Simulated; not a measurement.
# K on the Ba site in BaLiF₃: how the atoms around it move

K on the Ba site in BaLiF₃, a crystal with space group Pm3̄m: charge state −1, in a supercell of 80 atoms. The atoms were relaxed with PBEsol.

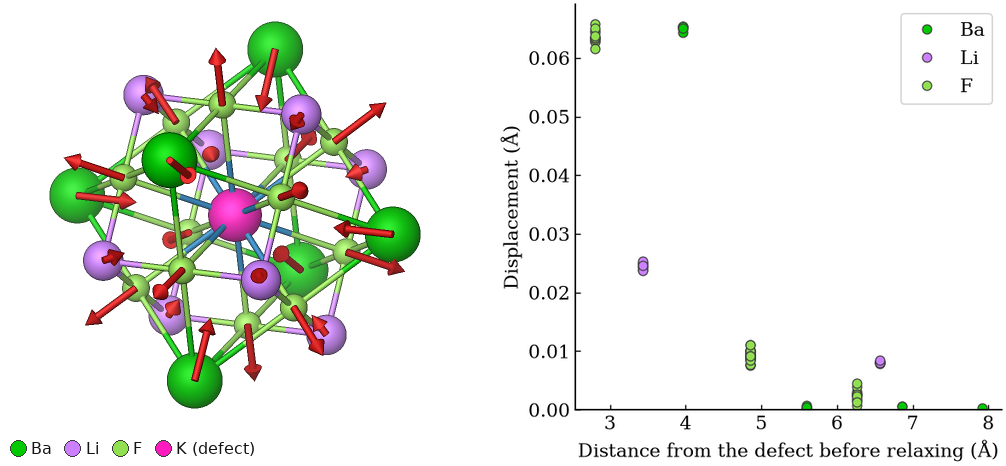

Left: the surroundings of the defect before relaxing, with arrows 23 times as long as the displacements. Right: how far each other atom moves.

The nearest neighbours of the K atom are twelve F. Their distance from it grows from 2.80 to 2.86 Å on average. The largest displacement of another atom is 0.07 Å; beyond 5.6 Å, half the shortest distance between a defect and its periodic image, no atom moves by more than 0.01 Å.

Cost of the run (relaxation of atoms, PBEsol, KBa15Li16F48, 80 atoms, charge -1, k-mesh 1×1×1, cutoff 420 eV): 77 s of wall time on 4 threads of Arm Neoverse V2, shared host.
